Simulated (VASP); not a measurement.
# A VASP study of ZrTeSe (revTPSS + D4): structure first, properties next, part 2 of 3

Aim: relax ZrTeSe, then compute properties on the relaxed cell. The cell is invented: it takes the structure of a Materials Project entry for ZrSeS (space group 156 there), with some of its atoms replaced by other elements, volume scaled by an estimate. It may not be a known or stable phase.

VASP 6.6.1, plane waves and PAW; the level of theory is named at each step.

Still holding for the runs below: The k-mesh is coarse for a metal.

So far: The starting structure; First try; Rough relaxation of the start cell.

## Step 3: Rough relaxation of the start cell (continued)

Level of this step: revTPSS with D4; plane waves and PAW (Te, Zr_sv, Se); invented cell (VASP).

Relaxation path:

| step | energy less that of the first step (eV) | largest force (eV/Å) | pressure (GPa) | volume (Å³) |
| --- | --- | --- | --- | --- |
| 1 | 0.0000 | 3.7869 | 2.09 | 87.60 |
| 2 | -0.5503 | 0.4926 | -5.14 | 92.53 |
| 3 | -0.5521 | 0.6197 | -4.83 | 92.24 |
| 4 | -0.6713 | 1.4492 | 2.04 | 82.16 |
| 5 | -0.7072 | 0.7343 | -0.59 | 85.18 |
| 6 | -0.7545 | 0.5968 | -0.18 | 83.38 |
| 7 | -0.7824 | 0.3810 | 0.49 | 81.30 |
| 8 | -0.7837 | 0.3726 | 0.72 | 80.66 |
| 9 | -0.7915 | 0.1336 | -1.46 | 81.56 |
| 10 | -0.7931 | 0.0901 | -0.84 | 81.30 |
| 11 | -0.8085 | 0.0801 | -0.73 | 80.30 |
| 12 | -0.8251 | 0.0574 | -0.34 | 78.22 |
| 13 | -0.8252 | 0.0596 | -0.26 | 77.91 |
| 14 | -0.8253 | 0.0592 | -0.26 | 77.98 |
| 15 | -0.8267 | 0.0740 | 0.26 | 77.15 |
| 16 | -0.8267 | 0.0726 | 0.27 | 77.18 |
| 17 | -0.8265 | 0.0710 | -0.26 | 77.29 |
| 18 | -0.8270 | 0.0134 | -0.03 | 77.23 |

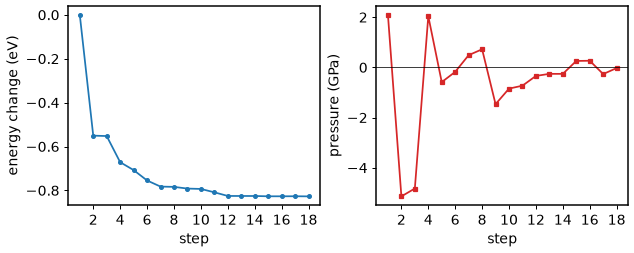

Energy and pressure along the relaxation.

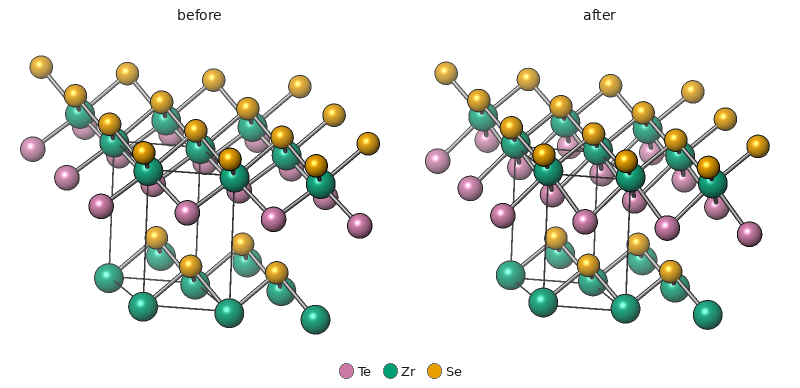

Before and after, at one scale.

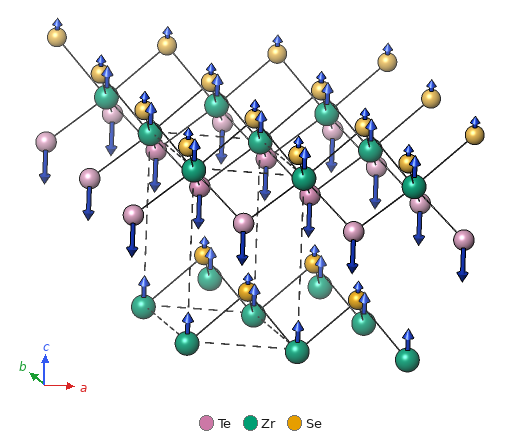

Displacements in the relaxation, exaggerated, measured against the changing cell; the longest in the cell stands for 0.31 Å. 2×2×1 cells are drawn. Some periodic images of atoms are drawn too.

| conventional cell, symmetrised | before | after | change |
| --- | --- | --- | --- |
| a (Å) | 3.933 | 3.751 | -4.6 % |
| b (Å) | 3.933 | 3.751 | -4.6 % |
| c (Å) | 6.539 | 6.338 | -3.1 % |
| volume (Å³/atom) | 29.20 | 25.74 | -11.8 % |

The atoms that moved most (Å, as changes of fractional coordinates times the final cell):

| atom | dx | dy | dz | length |
| --- | --- | --- | --- | --- |
| Te1 | 0.000 | 0.000 | -0.308 | 0.308 |
| Zr2 | 0.000 | 0.000 | 0.201 | 0.201 |
| Se3 | 0.000 | 0.000 | 0.107 | 0.107 |

Final coordinates:

```cif
data_structure
_symmetry_space_group_name_H-M 'P 1'
_symmetry_Int_Tables_number 1
_cell_length_a 3.7510
_cell_length_b 3.7510
_cell_length_c 6.3382
_cell_angle_alpha 90.000
_cell_angle_beta 90.000
_cell_angle_gamma 120.000
_cell_volume 77.23
loop_
_atom_site_label
_atom_site_type_symbol
_atom_site_fract_x
_atom_site_fract_y
_atom_site_fract_z
_atom_site_occupancy
Te1 Te 0.33333 0.66667 0.71728 1
Zr2 Zr 0.00000 0.00000 0.01917 1
Se3 Se 0.66667 0.33333 0.26355 1
```

This step gave:

```
electrons                       : 24
bands                           : 18
irreducible k-points            : 12
symmetry operations             : 6
free energy (TOTEN)             : 17.95 eV
energy at zero smearing         : 17.96 eV
Fermi energy                    : 6.439 eV
pressure                        : -0.02547 GPa
metallic                        : yes
SCF cycles over all ionic steps : 131
```

It ends with a largest force of 0.013 eV/Å and a pressure of -0.03 GPa.

## Step 4: Relaxing cell and atoms (revTPSS + D4)

Properties are meant for the cell that this level of theory prefers, so cell and atoms are relaxed first (ISIF = 3) until forces and stress are small; EDIFFG sets the threshold.

File INCAR:

```
SYSTEM = ZrTeSe
PREC = Accurate
ENCUT = 400
EDIFF = 1E-06
NELM = 100
ISMEAR = -1
SIGMA = 0.05
LREAL = .FALSE.
ALGO = Normal
METAGGA = RTPSS
IVDW = 13
VDW_S6 = 1
VDW_S8 = 1.53089454
VDW_A1 = 0.44880597
VDW_A2 = 4.64042317
LASPH = .TRUE.
NBANDS = 18
LORBIT = 11
LWAVE = .FALSE.
LCHARG = .FALSE.
IBRION = 2
NSW = 60
ISIF = 3
EDIFFG = -0.01
```

File POSCAR:

```
ZrTeSe
1.0
    3.7510102312      0.0000000000      0.0000000000
   -1.8755051156      3.2484699829      0.0000000000
    0.0000000000      0.0000000000      6.3382399265
Te Zr Se
1 1 1
Direct
    0.3333333300      0.6666666700      0.7172786851
    0.0000000000      0.0000000000      0.0191679209
    0.6666666700      0.3333333300      0.2635533839
```

File KPOINTS:

```
Automatic mesh
0
Gamma
7 7 4
0 0 0
```

The projector-augmented-wave data sets are Te, Zr_sv and Se (PBE family, release 64).

Started as:

```
$ mpirun -np 1 vasp_std
```

Log:

```text
[... set-up lines as in an earlier step ...]
 entering main loop
       N       E                     dE             d eps       ncg     rms          rms(c)
DAV:   1     0.245786959715E+03    0.24579E+03   -0.10991E+04  1008   0.133E+03
DAV:   2     0.840920347066E+02   -0.16169E+03   -0.15800E+03  1390   0.300E+02
DAV:   3     0.723191486612E+02   -0.11773E+02   -0.11628E+02  1414   0.890E+01
DAV:   4     0.718553657432E+02   -0.46378E+00   -0.46320E+00  1608   0.157E+01
DAV:   5     0.718506597007E+02   -0.47060E-02   -0.47049E-02  1412   0.153E+00    0.332E+01
DAV:   6     0.193937507020E+02   -0.52457E+02   -0.19237E+02  1028   0.152E+02    0.820E+00
DAV:   7     0.189738244648E+02   -0.41993E+00   -0.86762E+00  1372   0.250E+01    0.678E+00
DAV:   8     0.190234293063E+02    0.49605E-01   -0.43933E-01  1436   0.428E+00    0.547E+00
DAV:   9     0.191206078279E+02    0.97179E-01   -0.12510E-01  1346   0.263E+00    0.297E+00
DAV:  10     0.191020458642E+02   -0.18562E-01   -0.41906E-01  1334   0.424E+00    0.203E+00
DAV:  11     0.191086589764E+02    0.66131E-02   -0.40524E-02  1302   0.169E+00    0.163E+00
DAV:  12     0.190920317122E+02   -0.16627E-01   -0.21527E-02  1442   0.658E-01    0.239E+00
DAV:  13     0.191248317276E+02    0.32800E-01   -0.83015E-02  1536   0.193E+00    0.251E-01
DAV:  14     0.191225895671E+02   -0.22422E-02   -0.89274E-03  1758   0.453E-01    0.146E-01
DAV:  15     0.191224825184E+02   -0.10705E-03   -0.36073E-04  1160   0.153E-01    0.102E-01
DAV:  16     0.191225168640E+02    0.34346E-04   -0.11309E-04  1486   0.683E-02    0.530E-02
DAV:  17     0.191225059147E+02   -0.10949E-04   -0.28203E-05  1550   0.255E-02    0.470E-02
DAV:  18     0.191225052710E+02   -0.64370E-06   -0.19842E-06   988   0.746E-03
   1 F= 0.17925055E+02 E0= 0.17928483E+02  d E =0.179251E+02
 curvature:   0.00 expect dE= 0.000E+00 dE for cont linesearch  0.000E+00
 trial: gam= 0.00000 g(F)=  0.868E-04 g(S)=  0.117E-02 ort = 0.000E+00 (trialstep = 0.100E+01)
 search vector abs. value=  0.125E-02
 bond charge predicted
       N       E                     dE             d eps       ncg     rms          rms(c)
DAV:   1     0.191192786201E+02   -0.32273E-02   -0.11277E-01  1016   0.253E+00    0.241E-01
DAV:   2     0.191207207129E+02    0.14421E-02   -0.65675E-03  1148   0.475E-01    0.136E-01
DAV:   3     0.191209279150E+02    0.20720E-03   -0.68408E-04  1216   0.179E-01    0.591E-02
DAV:   4     0.191209723841E+02    0.44469E-04   -0.20816E-04  1392   0.948E-02    0.272E-02
DAV:   5     0.191209716968E+02   -0.68736E-06   -0.20903E-05  1372   0.296E-02    0.120E-02
DAV:   6     0.191209720936E+02    0.39683E-06   -0.24330E-06  1068   0.114E-02
   2 F= 0.17924239E+02 E0= 0.17927452E+02  d E =-.815820E-03
[...]
3 F= 0.17924199E+02 E0= 0.17927246E+02  d E =-.856414E-03
[...]
4 F= 0.17924115E+02 E0= 0.17927229E+02  d E =-.939557E-03
 curvature:  -0.78 expect dE=-0.642E-04 dE for cont linesearch -0.316E-07
 trial: gam= 0.07100 g(F)=  0.627E-04 g(S)=  0.192E-04 ort =-0.710E-05 (trialstep = 0.111E+01)
 search vector abs. value=  0.872E-04
 bond charge predicted
       N       E                     dE             d eps       ncg     rms          rms(c)
DAV:   1     0.191191531218E+02   -0.13077E-02   -0.12057E-02  1016   0.969E-01    0.124E-01
DAV:   2     0.191192150467E+02    0.61925E-04   -0.54541E-04  1168   0.199E-01    0.442E-02
DAV:   3     0.191192420160E+02    0.26969E-04   -0.21572E-04  1452   0.710E-02    0.178E-02
DAV:   4     0.191192375806E+02   -0.44354E-05   -0.22300E-05  1602   0.226E-02    0.123E-02
DAV:   5     0.191192373085E+02   -0.27203E-06   -0.28593E-06  1016   0.939E-03
   5 F= 0.17924094E+02 E0= 0.17927205E+02  d E =-.213632E-04
 trial-energy change:   -0.000021  1 .order   -0.000036   -0.000090    0.000019
 step:   0.7182(harm=  0.9167)  dis= 0.00082  next Energy=    17.924090 (dE=-0.254E-04)
 reached required accuracy - stopping structural energy minimisation
```

The job ended after 6.1 min (1 MPI rank of AMD EPYC 7R43, shared host; peak memory 0.16 GiB).

From OUTCAR (step 4):

```text
  LATTYP: Found a hexagonal cell.
 ALAT       =     3.7510102312
 C/A-ratio  =     1.6897421057

The static configuration has the point symmetry C_3v.

 Found     28 irreducible k-points:

   k-points           NKPTS =     28   k-points in BZ     NKDIM =     28   number of bands    NBANDS=     18

   dimension x,y,z NGX =    24 NGY =   24 NGZ =   42
   dimension x,y,z NGXF=    48 NGYF=   48 NGZF=   84

   ENCUT  =  400.0 eV  29.40 Ry    5.42 a.u.   6.12  6.12 10.34*2*pi/ulx,y,z

   NELECT =      24.0000    total number of electrons

 E-fermi :   6.4067

 k-point     1 :       0.0000    0.0000    0.0000
  band No.  band energies     occupation
    ...
      6      -4.8716      2.00000
      7       0.9635      2.00000
      8       3.8012      2.00000
      9       3.8012      2.00000
     10       6.3550      1.47499
     11       7.0116      0.00001
     12       7.0116      0.00001
     13       7.3682      0.00000
     14       7.3682      0.00000
     15       7.4030      0.00000
    ...

 k-point     2 :       0.1429    0.0000    0.0000
  band No.  band energies     occupation
    ...
      8       3.4017      2.00000
      9       3.8535      2.00000
     10       5.2867      2.00000
     11       6.1664      1.98378
     12       6.2065      1.96414
     13       7.1759      0.00000
     14       7.9075      0.00000
     15       8.0719      0.00000
     16      10.0804      0.00000
     17      10.3395      0.00000
    ...

  DFT-D4 for vdW energy calculation

  Edisp (eV):   -1.19514

  Total      -0.01134    -0.01134    -0.02465    -0.00000     0.00000     0.00000
  in kB      -0.23473    -0.23473    -0.51015    -0.00000     0.00000     0.00000
  external pressure =       -0.33 kB  Pullay stress =        0.00 kB

  energy-cutoff  :      400.00
  volume of cell :       77.42
      direct lattice vectors                 reciprocal lattice vectors
     3.765072181  0.000000000 -0.000000000     0.265599158  0.153343753 -0.000000000
    -1.882536091  3.260647987  0.000000000     0.000000000  0.306687506  0.000000000
     0.000000000  0.000000000  6.306066734     0.000000000  0.000000000  0.158577453

 POSITION                                       TOTAL-FORCE (eV/Angst)
 -----------------------------------------------------------------------------------
     -0.00000      2.17377      4.52450         0.000000      0.000000      0.005065
      0.00000      0.00000      0.12048        -0.000000     -0.000000     -0.001248
      1.88254      1.08688      1.66108        -0.000000      0.000000     -0.003817
 -----------------------------------------------------------------------------------
    total drift:                               -0.000001      0.000000      0.000050

  FREE ENERGIE OF THE ION-ELECTRON SYSTEM (eV)
  ---------------------------------------------------
  free  energy   TOTEN  =        17.9240940488 eV

  energy  without entropy=       17.9303161761  energy(sigma->0) =       17.92720511

 total charge
# of ion       s       p       d       tot
------------------------------------------
    1        1.373   2.023   0.039   3.436
    2        2.157   5.994   1.510   9.661
    3        1.456   2.412   0.034   3.902
--------------------------------------------------
tot          4.987  10.429   1.583  16.999

[... 2 parts as in an earlier step ...]

[... 7 further parts left out ...]
```

CONTCAR:

```
ZrTeSe
   1.00000000000000
     3.7650721814642609    0.0000000000000000   -0.0000000000000000
    -1.8825360907321305    3.2606479871739751    0.0000000000000000
     0.0000000000000000    0.0000000000000000    6.3060667336287164
  Te              Zr              Se
     1     1     1
Direct
     0.3333333300000021    0.6666666699999979    0.7174843130621997
     0.0000000000000000    0.0000000000000000    0.0191061573923828
     0.6666666699999979    0.3333333300000021    0.2634095194454221
```

The steps of the relaxation:

| step | energy less that of the first step (eV) | largest force (eV/Å) | pressure (GPa) | volume (Å³) |
| --- | --- | --- | --- | --- |
| 1 | 0.0000 | 0.0341 | 0.04 | 77.23 |
| 2 | -0.0008 | 0.0081 | 0.03 | 77.30 |
| 3 | -0.0009 | 0.0431 | 0.04 | 77.36 |
| 4 | -0.0009 | 0.0256 | 0.04 | 77.33 |
| 5 | -0.0010 | 0.0051 | -0.03 | 77.42 |

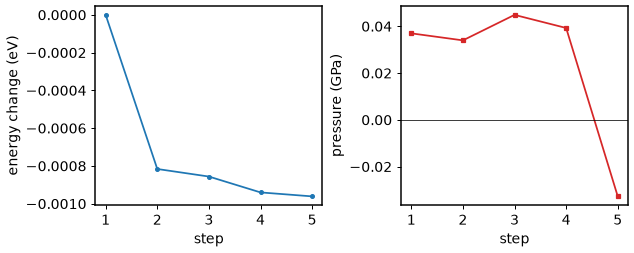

Energy and pressure along the relaxation.

| conventional cell, symmetrised | before | after | change |
| --- | --- | --- | --- |
| a (Å) | 3.751 | 3.765 | +0.4 % |
| b (Å) | 3.751 | 3.765 | +0.4 % |
| c (Å) | 6.338 | 6.306 | -0.5 % |
| volume (Å³/atom) | 25.74 | 25.81 | +0.2 % |

The relaxed structure:

```cif
data_structure
_symmetry_space_group_name_H-M 'P 1'
_symmetry_Int_Tables_number 1
_cell_length_a 3.7651
_cell_length_b 3.7651
_cell_length_c 6.3061
_cell_angle_alpha 90.000
_cell_angle_beta 90.000
_cell_angle_gamma 120.000
_cell_volume 77.42
loop_
_atom_site_label
_atom_site_type_symbol
_atom_site_fract_x
_atom_site_fract_y
_atom_site_fract_z
_atom_site_occupancy
Te1 Te 0.33333 0.66667 0.71748 1
Zr2 Zr 0.00000 0.00000 0.01911 1
Se3 Se 0.66667 0.33333 0.26341 1
```

Numbers from this step:

* irreducible k-points: 28
* free energy (TOTEN): 17.92 eV
* energy at zero smearing: 17.93 eV
* Fermi energy: 6.407 eV
* pressure: -0.03265 GPa
* SCF cycles over all ionic steps: 41

It ends with a largest force of 0.005 eV/Å and a pressure of -0.03 GPa.

## Step 5: Single point with fields (revTPSS + D4)

The relaxed cell gets a fresh self-consistent run, on a basis set for its own volume, to fix the density and to check the remaining stress.

Changes to INCAR since step 4:

```diff
@@ -19,6 +19,5 @@
 LWAVE = .FALSE.
-LCHARG = .FALSE.
-IBRION = 2
-NSW = 60
-ISIF = 3
-EDIFFG = -0.01
+LCHARG = .TRUE.
+ISIF = 2
+LELF = .TRUE.
+LVHAR = .TRUE.
```

File POSCAR:

```
ZrTeSe
1.0
    3.7650721815      0.0000000000      0.0000000000
   -1.8825360907      3.2606479872      0.0000000000
    0.0000000000      0.0000000000      6.3060667336
Te Zr Se
1 1 1
Direct
    0.3333333300      0.6666666700      0.7174843131
    0.0000000000      0.0000000000      0.0191061574
    0.6666666700      0.3333333300      0.2634095194
```

KPOINTS is that of step 4.

Started as:

```
$ mpirun -np 1 vasp_std
```

Log:

```text
[... set-up lines as in an earlier step ...]
 entering main loop
       N       E                     dE             d eps       ncg     rms          rms(c)
DAV:   1     0.245428211678E+03    0.24543E+03   -0.11062E+04  1008   0.132E+03
DAV:   2     0.850004422912E+02   -0.16043E+03   -0.15640E+03  1344   0.295E+02
DAV:   3     0.732940603194E+02   -0.11706E+02   -0.11571E+02  1486   0.887E+01
DAV:   4     0.729376624698E+02   -0.35640E+00   -0.35612E+00  1542   0.129E+01
DAV:   5     0.729332935113E+02   -0.43690E-02   -0.43682E-02  1486   0.134E+00    0.333E+01
DAV:   6     0.193770435808E+02   -0.53556E+02   -0.19713E+02  1016   0.154E+02    0.838E+00
DAV:   7     0.189629984813E+02   -0.41405E+00   -0.88424E+00  1374   0.255E+01    0.682E+00
DAV:   8     0.190362178818E+02    0.73219E-01   -0.40814E-01  1422   0.450E+00    0.505E+00
DAV:   9     0.191318167598E+02    0.95599E-01   -0.29470E-01  1184   0.392E+00    0.128E+00
DAV:  10     0.191039660752E+02   -0.27851E-01   -0.17941E-01  1580   0.238E+00    0.176E+00
DAV:  11     0.191037087434E+02   -0.25733E-03   -0.12704E-02  1776   0.682E-01    0.186E+00
DAV:  12     0.191036403984E+02   -0.68345E-04   -0.18436E-03  1562   0.259E-01    0.182E+00
DAV:  13     0.191136215815E+02    0.99812E-02   -0.72035E-03  1438   0.470E-01    0.131E+00
DAV:  14     0.191146302667E+02    0.10087E-02   -0.75058E-02  1498   0.135E+00    0.111E+00
DAV:  15     0.191079743979E+02   -0.66559E-02   -0.11602E-02  1776   0.544E-01    0.162E+00
DAV:  16     0.191037984639E+02   -0.41759E-02   -0.24175E-03  1570   0.216E-01    0.187E+00
DAV:  17     0.190997712949E+02   -0.40272E-02   -0.11844E-03  1598   0.151E-01    0.217E+00
DAV:  18     0.191123793268E+02    0.12608E-01   -0.71325E-03  1344   0.391E-01    0.135E+00
DAV:  19     0.191163869973E+02    0.40077E-02   -0.45497E-03  1596   0.300E-01    0.837E-01
DAV:  20     0.191193770166E+02    0.29900E-02   -0.76105E-03  1350   0.379E-01    0.182E-01
DAV:  21     0.191191781868E+02   -0.19883E-03   -0.15347E-03  1650   0.221E-01    0.267E-02
DAV:  22     0.191191386559E+02   -0.39531E-04   -0.10918E-04  1722   0.584E-02    0.327E-02
DAV:  23     0.191191416483E+02    0.29924E-05   -0.61582E-06  1142   0.205E-02    0.260E-02
DAV:  24     0.191191460979E+02    0.44496E-05   -0.14624E-05  1592   0.204E-02    0.504E-03
DAV:  25     0.191191464605E+02    0.36258E-06   -0.11984E-06   678   0.658E-03
   1 F= 0.17924003E+02 E0= 0.17927115E+02  d E =-.622353E-02
```

Elapsed: 4.6 min, on 1 MPI rank; peak memory 0.16 GiB.

Parts of OUTCAR (step 5):

```text
  LATTYP: Found a hexagonal cell.
 ALAT       =     3.7650721815
 C/A-ratio  =     1.6748860127

The static configuration has the point symmetry C_3v.

 Found     28 irreducible k-points:

   dimension x,y,z NGX =    28 NGY =   28 NGZ =   42
   dimension x,y,z NGXF=    56 NGYF=   56 NGZF=   84

   ENCUT  =  400.0 eV  29.40 Ry    5.42 a.u.   6.14  6.14 10.28*2*pi/ulx,y,z

   NELECT =      24.0000    total number of electrons

 E-fermi :   6.4068

 k-point     1 :       0.0000    0.0000    0.0000
  band No.  band energies     occupation
    ...
      6      -4.8711      2.00000
      7       0.9638      2.00000
      8       3.8013      2.00000
      9       3.8013      2.00000
     10       6.3555      1.47255
     11       7.0119      0.00001
     12       7.0119      0.00001
     13       7.3682      0.00000
     14       7.3682      0.00000
     15       7.4032      0.00000
    ...

 k-point     2 :       0.1429   -0.0000    0.0000
  band No.  band energies     occupation
    ...
      8       3.4017      2.00000
      9       3.8535      2.00000
     10       5.2870      2.00000
     11       6.1668      1.98368
     12       6.2067      1.96409
     13       7.1760      0.00000
     14       7.9077      0.00000
     15       8.0720      0.00000
     16      10.0807      0.00000
     17      10.3398      0.00000
    ...

  DFT-D4 for vdW energy calculation

  Edisp (eV):   -1.19514

  Total      -0.02994    -0.02994    -0.03917    -0.00000     0.00000     0.00000
  in kB      -0.61965    -0.61965    -0.81072    -0.00000     0.00000     0.00000
  external pressure =       -0.68 kB  Pullay stress =        0.00 kB

  energy-cutoff  :      400.00
  volume of cell :       77.42
      direct lattice vectors                 reciprocal lattice vectors
     3.765072181  0.000000000  0.000000000     0.265599158  0.153343753  0.000000000
    -1.882536091  3.260647987  0.000000000     0.000000000  0.306687506  0.000000000
     0.000000000  0.000000000  6.306066734     0.000000000  0.000000000  0.158577453

 POSITION                                       TOTAL-FORCE (eV/Angst)
 -----------------------------------------------------------------------------------
     -0.00000      2.17377      4.52450        -0.000000     -0.000000      0.004764
      0.00000      0.00000      0.12048        -0.000000     -0.000000     -0.001166
      1.88254      1.08688      1.66108         0.000000      0.000000     -0.003598
 -----------------------------------------------------------------------------------
    total drift:                               -0.000001      0.000000     -0.000276

  FREE ENERGIE OF THE ION-ELECTRON SYSTEM (eV)
  ---------------------------------------------------
  free  energy   TOTEN  =        17.9240032008 eV

  energy  without entropy=       17.9302267356  energy(sigma->0) =       17.92711497

[... 3 parts as in an earlier step ...]

[... 7 further parts left out ...]
```

Numbers from this step:

* SCF cycles: 25
* pressure: -0.06833 GPa

Valence electrons inside each PAW sphere by angular momentum. Sphere charges, by row:

| atom | s (e) | p (e) | d (e) | tot (e) |
| --- | --- | --- | --- | --- |
| Te1 | 1.373 | 2.023 | 0.039 | 3.436 |
| Zr2 | 2.157 | 5.994 | 1.51 | 9.661 |
| Se3 | 1.456 | 2.412 | 0.034 | 3.902 |

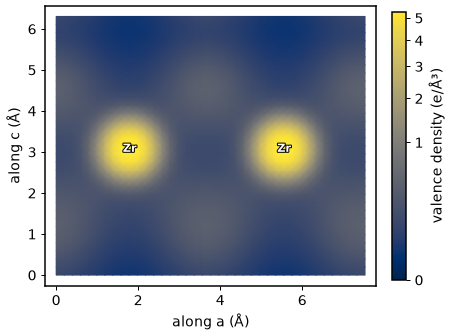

Valence density in the ac plane at fractional y = 0.000, with atoms of Zr within 0.2 Å of it. It is the smooth field of the valence electrons, not physical close to the nuclei. The map starts off the cell's origin, so that atoms lie inside it. The colour scale is stretched toward low values.

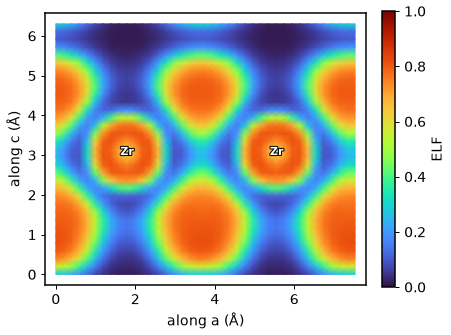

ELF in the ac plane at fractional y = 0.000, with atoms of Zr within 0.2 Å of it. It is the smooth field of the valence electrons, not physical close to the nuclei. The map starts off the cell's origin, so that atoms lie inside it.

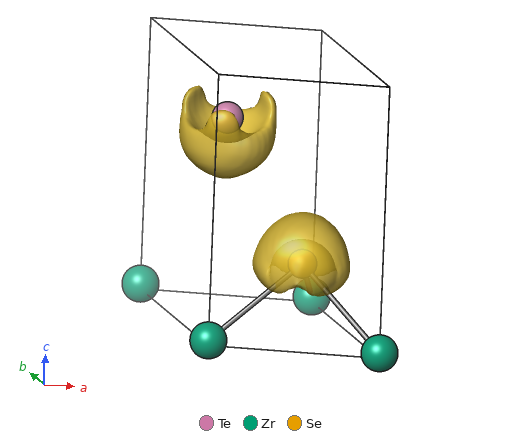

Surface of ELF = 0.84. Bonds to atoms that aren't drawn are left out.

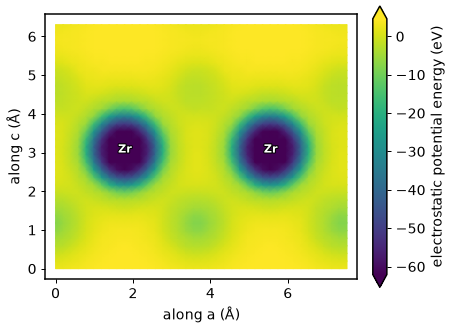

Electrostatic potential energy in the ac plane at fractional y = 0.000, with atoms of Zr within 0.2 Å of it. With pseudopotentials it is smooth inside the atoms' cores, unlike the true potential. The map starts off the cell's origin, so that atoms lie inside it.

In this run the pressure is -0.07 GPa, small enough to go on.

(Continued in part 3 of 3.)

[Lines on the potential files, build, host, timing and source positions are cut from VASP's logs without a mark.]

[Logs are printed without paths, hosts, clocks, repeated set-up lines and the standing remarks that a program may print on its own settings, such as how far it seeks lower states.]

[Hosts, paths, dates, database ids (printed as entryN), source tags and the programs' standing remarks are cut or masked in the printed files.]

[A measured line is paired with the nearest computed mode of its activity, which favours agreement.]

[In band tables of VASP the shares of atoms and orbitals are scaled to a sum of 1 inside the atoms' spheres.]
